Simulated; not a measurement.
# Density of states of GeS bilayer

GeS bilayer; a = 3.646 Å and b = 4.299 Å in the plane. A PBEsol calculation by the program (a plane-wave cutoff of 420 eV and 8 × 6 × 1 k-points). The curves are smoothed (Gaussian, σ = 0.3 eV). Zero is the top of the valence band.

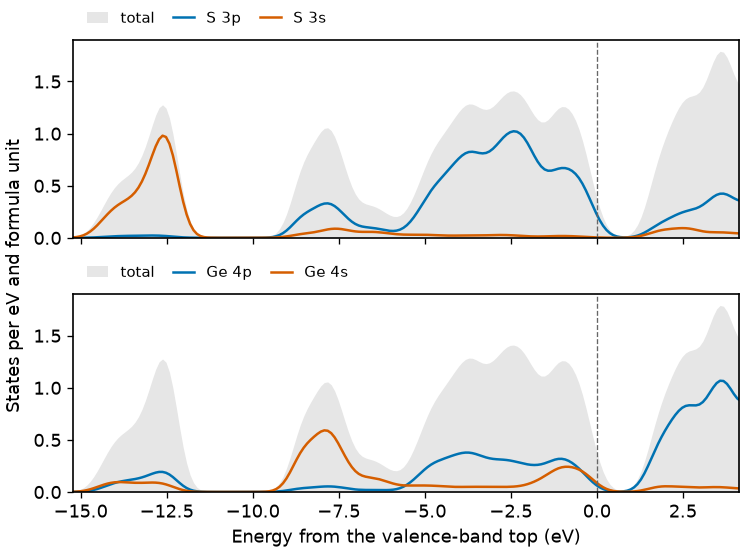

## Questions

1. Which shell gives the states between −14.6 and −12.1 eV, and how many electrons per formula unit do they hold?
2. What are the lowest empty states made of?
3. Where in the plot is the highest peak of filled states, and what makes it?

## Answers

1. Mainly S 3s (71 %) with Ge 4p (16 %) and Ge 4s (10 %); 2 electrons.
2. Mainly Ge 4p (62 %) with S 3p (18 %), counted over 1.5 eV from the edge.
3. Near −2.4 eV; mostly S 3p (73 %) with Ge 4p (21 %).

PBEsol as a rule gives too small a gap.

Cost of the run (SCF, states at listed k-points, fields at the nuclei and DOS, PBEsol, GeS, 8 atoms, k-mesh 8×6×1, cutoff 420 eV): 17 s of wall time on 4 threads of Arm Neoverse V1, shared host.
